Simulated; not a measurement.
# RbBr: the best doping with holes

RbBr in the cubic space group Fm3̄m; a = 6.854 Å, at 600 K. The bands were computed in Quantum ESPRESSO with PBE and spin–orbit coupling on 12 × 12 × 12 k-points. The Boltzmann equation is solved for rigid bands with a constant relaxation time τ.

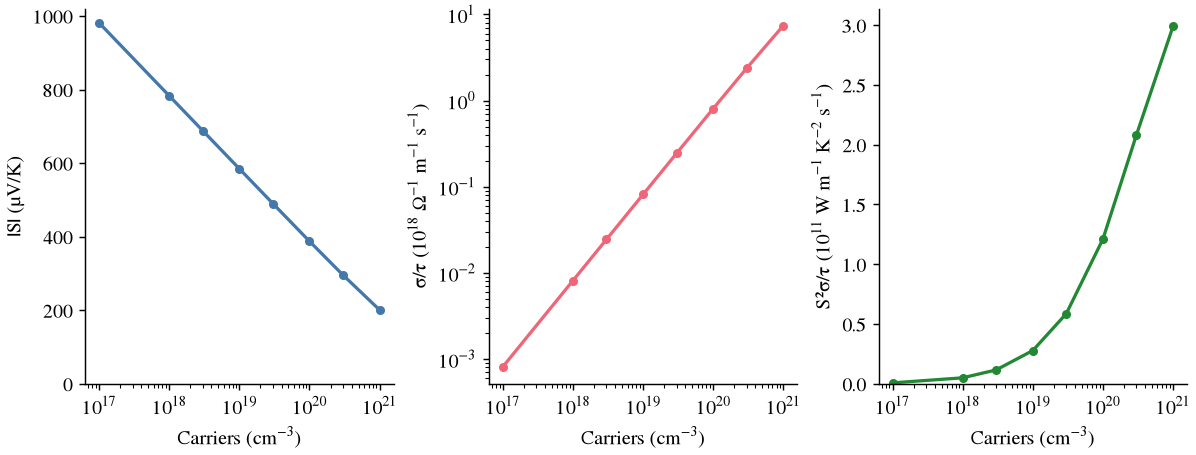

|S| falls with doping while the conductivity rises, so their combination S²σ has a best doping. Here S²σ/τ still rises at 10²¹ cm⁻³, the heaviest doping shown, where |S| is 201 µV/K. To turn this into a power factor one needs τ, which these bands don't give: with τ = 10 fs it would be 30 µW cm⁻¹ K⁻². A crystal with so wide a gap can hardly be doped like this; the curves show what its bands alone would give.

Measured cost of this study's runs, whether or not they are used above (RbBr, 2 atoms, cutoff 46 Ry), on shared hosts:

| program | run | level | k-mesh | dense mesh | hardware | runs | wall time |
| --- | --- | --- | --- | --- | --- | --- | --- |
| Quantum ESPRESSO's pw.x | SCF | PBE | 4×4×4 | – | 4 MPI ranks of Intel Xeon Platinum 8559C (Emerald Rapids) | 1 | 2.3 s |
| Quantum ESPRESSO's pw.x | SCF | PBE | 6×6×6 | – | 4 MPI ranks of Intel Xeon Platinum 8559C (Emerald Rapids) | 7 | 3.1 to 4.7 s each |
| Quantum ESPRESSO's pw.x | states at fixed density | PBE | 16×16×16 | 16×16×16 | 4 MPI ranks of Intel Xeon Platinum 8559C (Emerald Rapids) | 1 | 14 s |
| Quantum ESPRESSO's pw.x | bands at fixed density | PBE | – | – | 4 MPI ranks of Intel Xeon Platinum 8559C (Emerald Rapids) | 7 | 1.6 to 11 s each |
| Quantum ESPRESSO's ph.x | phonons by linear response | PBE | 6×6×6 | – | 4 MPI ranks of Intel Xeon Platinum 8559C (Emerald Rapids) | 1 | 27 s |
| Quantum ESPRESSO's dynmat.x | zone-centre modes, IR and Raman | PBE | 6×6×6 | – | 1 thread of Intel Xeon Platinum 8559C (Emerald Rapids) | 2 | 0.6 s each |
| Quantum ESPRESSO's pw.x | SCF | PBE, spin-orbit | 6×6×6 | – | 4 MPI ranks of Intel Xeon Platinum 8559C (Emerald Rapids) | 1 | 7.7 s |
| Quantum ESPRESSO's pw.x | states at fixed density | PBE, spin-orbit | 12×12×12 | 12×12×12 | 4 MPI ranks of Intel Xeon Platinum 8559C (Emerald Rapids) | 1 | 29 s |
| Quantum ESPRESSO's pw.x | bands at fixed density | PBE, spin-orbit | – | – | 4 MPI ranks of Intel Xeon Platinum 8559C (Emerald Rapids) | 1 | 52 s |

Each time is that of one step. Some steps read the files of earlier runs, which need not all be listed here.

[This study's Quantum ESPRESSO runs used version 7.5.]
